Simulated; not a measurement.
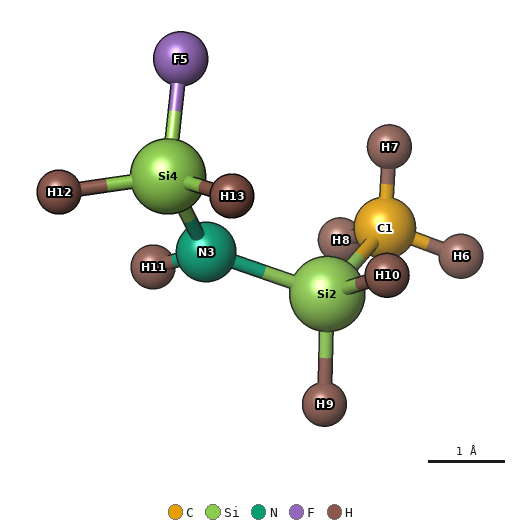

Fig. 1: The structure (ball-and-stick view, seen at a tilt; atoms are numbered from 1 in the order of the input). Bond lengths as drawn: C–H 1.09 Å, C–Si 1.86 Å, F–Si 1.60 Å, H–N 1.01 Å, H–Si 1.48 to 1.49 Å and N–Si 1.70 to 1.74 Å.

**Single-point calculation of CH8FNSi2**

The run: single-point calculation of CH8FNSi2, SMILES C[SiH2]N[SiH2]F. Method and program: RKS PBE0-D4/def2-QZVPP.

The geometry comes from this level: PBE0-D4/def2-TZVP.

### Input file
```yaml
crystal:
  periodic: [false, false, false]
  atoms:
    - {symbol: C, position_ang: [-0.468814, -0.072976, 2.087036]}
    - {symbol: Si, position_ang: [0.178081, 0.872145, 0.616750]}
    - {symbol: N, position_ang: [-0.408189, 0.251678, -0.897153]}
    - {symbol: Si, position_ang: [0.435229, -0.671669, -2.054280]}
    - {symbol: F, position_ang: [0.418196, -2.240155, -1.720944]}
    - {symbol: H, position_ang: [-0.073030, 0.344800, 3.016832]}
    - {symbol: H, position_ang: [-0.177588, -1.124346, 2.030475]}
    - {symbol: H, position_ang: [-1.559760, -0.024621, 2.137074]}
    - {symbol: H, position_ang: [-0.215090, 2.302678, 0.747290]}
    - {symbol: H, position_ang: [1.659240, 0.772835, 0.542328]}
    - {symbol: H, position_ang: [-1.401052, 0.351136, -1.060605]}
    - {symbol: H, position_ang: [-0.223628, -0.529457, -3.372902]}
    - {symbol: H, position_ang: [1.856907, -0.266650, -2.057103]}
basis:
  gaussian: {orbitals: "def2-QZVPP.json"}
hamiltonian: {xc: pbe0, dispersion: d4}
output: {orbitals: {seedname: orbitals}}
```

Run on 4 threads of INTEL XEON PLATINUM @ 2.30GHz, 23 GiB of memory available, shared host.

Launch command:
```bash
dft run in.yaml --threads 4 --pin off --events-out ev --progress --plain --max-ram 10444MiB
```

### What the program printed
```
Functional definition: PBE0
  name "PBE0"
  cite "Adamo & Barone, J. Chem. Phys. 110, 6158 (1999) doi:10.1063/1.478522"
  cite "Perdew, Burke & Ernzerhof, Phys. Rev. Lett. 77, 3865 (1996) doi:10.1103/PhysRevLett.77.3865"
  parent pbe
  parameter a = 0.25
  parameter kappa = 0.804
  parameter beta = 0.06672455060314922
  exchange = (1 - a)*pbe_x(kappa = kappa, mu = beta*pi^2/3) + a*exact_x
  correlation = pbe_c(beta = beta)
1799 factors; their error is unknown
mean field evaluation 1: about -21112.4154 eV, gradient 8.0e1 eV
mean field evaluation 2: about -21099.8718 eV, gradient 1.1e2 eV
mean field evaluation 4: about -21124.3574 eV, gradient 6.4e0 eV
mean field evaluation 8: about -21124.4415 eV, gradient 1.8e-1 eV
mean field evaluation 16: about -21124.4543 eV, gradient 7.7e-5 eV
mean field -21124.45430296 eV, -776.3093769643 hartree, gradient 7.7e-5 eV, S^2 0.000000; 0 other end points of the search recorded, 0 dependent functions left out
reference -21124.45434966 eV, -776.3093786807 hartree; 29, 29 occupied and 522, 522 virtual orbitals, 1799 factors
Total energy: -21124.69286445 eV, -776.3181439373 hartree
```

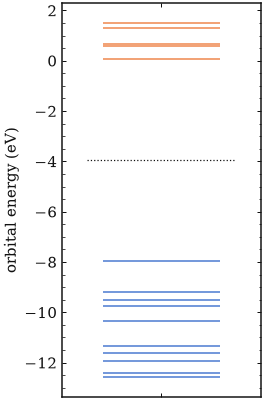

Fig. 2: Orbital energies near the frontier; the dotted line parts filled from empty levels, and levels within 0.02 eV of each other stand side by side. Highest filled −7.95 eV, lowest empty 0.09 eV, 8.04 eV apart.

### Key numbers

```json
{"quantity": "outcome", "value": "converged"}
{"quantity": "total energy", "value": "−21124.6929 eV"}
{"quantity": "mean-field energy", "value": "−21124.4543 eV"}
{"quantity": "dispersion energy", "value": "−0.2385 eV"}
{"quantity": "SCF solution under orbital rotations", "value": "stable"}
{"quantity": "HOMO", "value": "−7.95 eV"}
{"quantity": "LUMO", "value": "0.09 eV"}
{"quantity": "wall time", "value": "6.5 s (CPU time 23 s)"}
{"quantity": "peak memory", "value": "2.4 GiB"}
```

Hardware used: 4 threads of Intel Xeon Platinum 8581C. The machine was shared, and the program was a development build.
